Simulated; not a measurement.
## HCl: geometry relaxation

System: HCl.
Method: RKS PBE0-D4/def2-TZVP.

Figures and captions count atoms from 1; the log counts them from 0 in places.

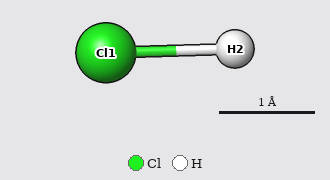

Fig. 1: The structure as given in the input (ball-and-stick view, seen at a tilt; atoms are numbered from 1 in the order of the input).

**The input**
```yaml
crystal:
  periodic: [false, false, false]
  atoms:
    - {symbol: Cl, position_ang: [0.600118, 2.166607, -1.457335]}
    - {symbol: H, position_ang: [-0.270876, 1.161073, -1.752279]}
basis:
  gaussian: {orbitals: def2-TZVP}
hamiltonian: {xc: pbe0, dispersion: d4}
relax: {f_tol: 0.005, max_steps: 200}
```

Launch command:
```bash
dft run in.yaml --threads 4 --pin off --events-out ev --progress --plain --max-ram 9574MiB
```

**Log**
```
Functional definition: PBE0
  name "PBE0"
  cite "Adamo & Barone, J. Chem. Phys. 110, 6158 (1999) doi:10.1063/1.478522"
  cite "Perdew, Burke & Ernzerhof, Phys. Rev. Lett. 77, 3865 (1996) doi:10.1103/PhysRevLett.77.3865"
  parent pbe
  parameter a = 0.25
  parameter kappa = 0.804
  parameter beta = 0.06672455060314922
  exchange = (1 - a)*pbe_x(kappa = kappa, mu = beta*pi^2/3) + a*exact_x
  correlation = pbe_c(beta = beta)
312 factors; their error is unknown
mean field evaluation 1: about -12534.9408 eV, gradient 9.5e0 eV
mean field evaluation 2: about -12534.9975 eV, gradient 9.5e0 eV
mean field evaluation 4: about -12535.1796 eV, gradient 2.6e-1 eV
mean field evaluation 8: about -12535.2185 eV, gradient 7.5e-4 eV
mean field -12535.21852546 eV, -460.6607841342 hartree, gradient 4.5e-5 eV, S^2 0.000000; 0 other end points of the search recorded, 0 dependent functions left out
the calculation of the forces begins
reference -12535.21854129 eV, -460.6607847159 hartree; 9, 9 occupied and 34, 34 virtual orbitals, 312 factors
relax step   1: F+E_penalty+E_count = -12535.22316435 eV  Δ(F+E_penalty+E_count) = +0.000e0 eV  max|allowed force component| = 1.600e0 eV/Å  Δτ_max = 0.0000 Å  (21 SCF iters, accepted)
these checks for a lower state are left out or cut short: starts, cluster_reference, orbital_swaps, neighbouring_geometries, increment
312 factors; their error is unknown
mean field evaluation 16: about -12535.3031 eV, gradient 9.1e-6 eV
mean field -12535.30307248 eV, -460.6638911800 hartree, gradient 8.6e-6 eV, S^2 0.000000; 0 other end points of the search recorded, 0 dependent functions left out
the calculation of the forces begins
reference -12535.30308798 eV, -460.6638917497 hartree; 9, 9 occupied and 34, 34 virtual orbitals, 312 factors
relax step   2: F+E_penalty+E_count = -12535.30767313 eV  Δ(F+E_penalty+E_count) = -8.451e-2 eV  max|allowed force component| = 6.508e-1 eV/Å  Δτ_max = 0.0271 Å  (24 SCF iters, accepted)
these checks for a lower state are left out or cut short: starts, cluster_reference, orbital_swaps, neighbouring_geometries, increment
312 factors; their error is unknown
mean field -12535.31618729 eV, -460.6643731404 hartree, gradient 9.9e-6 eV, S^2 0.000000; 0 other end points of the search recorded, 0 dependent functions left out
the calculation of the forces begins
reference -12535.31620261 eV, -460.6643737035 hartree; 9, 9 occupied and 34, 34 virtual orbitals, 312 factors
relax step   3: F+E_penalty+E_count = -12535.32076192 eV  Δ(F+E_penalty+E_count) = -1.309e-2 eV  max|allowed force component| = 9.910e-2 eV/Å  Δτ_max = 0.0168 Å  (25 SCF iters, accepted)
these checks for a lower state are left out or cut short: starts, cluster_reference, orbital_swaps, neighbouring_geometries, increment
312 factors; their error is unknown
mean field evaluation 32: about -12535.3165 eV, gradient 9.6e-6 eV
mean field -12535.31645821 eV, -460.6643830966 hartree, gradient 1.0e-5 eV, S^2 0.000000; 0 other end points of the search recorded, 0 dependent functions left out
the calculation of the forces begins
reference -12535.31647356 eV, -460.6643836606 hartree; 9, 9 occupied and 34, 34 virtual orbitals, 312 factors
relax step   4: F+E_penalty+E_count = -12535.32103619 eV  Δ(F+E_penalty+E_count) = -2.743e-4 eV  max|allowed force component| = 2.091e-3 eV/Å  Δτ_max = 0.0021 Å  (25 SCF iters, accepted)
```

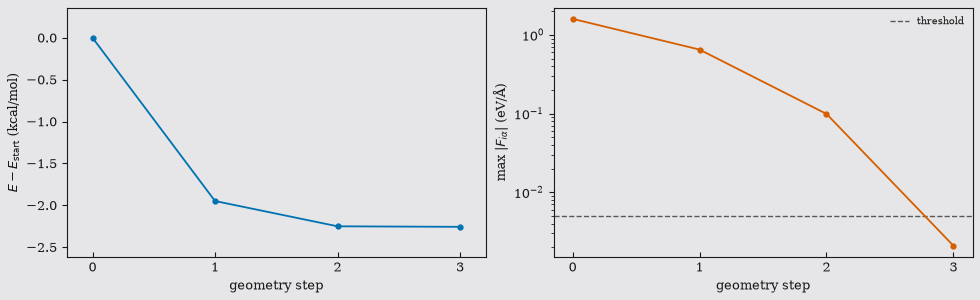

Fig. 2: Progress of the relaxation, step by step (the first geometry is step 0 here and step 1 in the log).

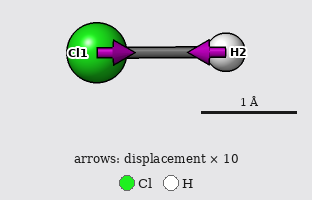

Fig. 3: The starting structure with the displacements as pink arrows, magnified 10 times (ball-and-stick view, seen at a tilt). The two geometries are laid on each other by the best rigid fit. After 3 geometry steps the energy has fallen by 2.26 kcal/mol. The largest force component goes from 1.6 to 0.0021 eV/Å. The largest moves after the best rigid fit, 0.042 Å, are those of Cl1 and H2. By element the largest moves are Cl 0.042 Å, H 0.042 Å. Among the contacts that change: Cl1–H2 1.363 → 1.279 Å. (Atoms are counted from 1 in the order of the input.)

```
312 factors; their error is unknown
mean field -12535.31645821 eV, -460.6643830966 hartree, gradient 1.0e-5 eV, S^2 0.000000; 1 other end points of the search recorded, 0 dependent functions left out
the calculation of the forces begins
reference -12535.31647356 eV, -460.6643836606 hartree; 9, 9 occupied and 34, 34 virtual orbitals, 312 factors
Total energy: -12535.32105154 eV, -460.6645518982 hartree
Atom 0 at     0.573380     2.135739    -1.466389 Å, force    -0.001811    -0.002091    -0.000613 eV/Å
Atom 1 at    -0.244138     1.191941    -1.743225 Å, force     0.001811     0.002091     0.000613 eV/Å
Dipole moment:    -0.167877    -0.193808    -0.056848 e Å
```

**Trajectory as extended XYZ (Å, eV, eV/Å), 4 frames, from step=1 to step=4**
```
2
Properties=species:S:1:pos:R:3:forces:R:3 step=1 energy=-12535.22316
Cl    0.6001    2.1666   -1.4573   -1.3861  -1.6002  -0.4694
H    -0.2709    1.1611   -1.7523    1.3861   1.6002   0.4694
2
Properties=species:S:1:pos:R:3:forces:R:3 step=2 energy=-12535.30767
Cl    0.5828    2.1466   -1.4632   -0.5637  -0.6508  -0.1909
H    -0.2535    1.1811   -1.7464    0.5637   0.6508   0.1909
2
Properties=species:S:1:pos:R:3:forces:R:3 step=3 energy=-12535.32076
Cl    0.5720    2.1342   -1.4668    0.0858   0.0991   0.0291
H    -0.2428    1.1935   -1.7428   -0.0858  -0.0991  -0.0291
2
Properties=species:S:1:pos:R:3:forces:R:3 step=4 energy=-12535.32104
Cl    0.5734    2.1357   -1.4664   -0.0018  -0.0021  -0.0006
H    -0.2441    1.1919   -1.7432    0.0018   0.0021   0.0006
```

**Summary**

- outcome: converged
- total energy: −12535.3211 eV
- mean-field energy: −12535.3165 eV
- dispersion energy: −0.0046 eV
- SCF solution under orbital rotations: stable
- largest force (length of the vector) at the end: 0.003 eV/Å
- dipole moment: 1.26 D
- hardware: 4 threads of Intel Xeon @ 2.50GHz, 180 GiB of memory available, shared host
- wall time: 1.9 s (CPU time 4 s)
- peak memory: 0.47 GiB
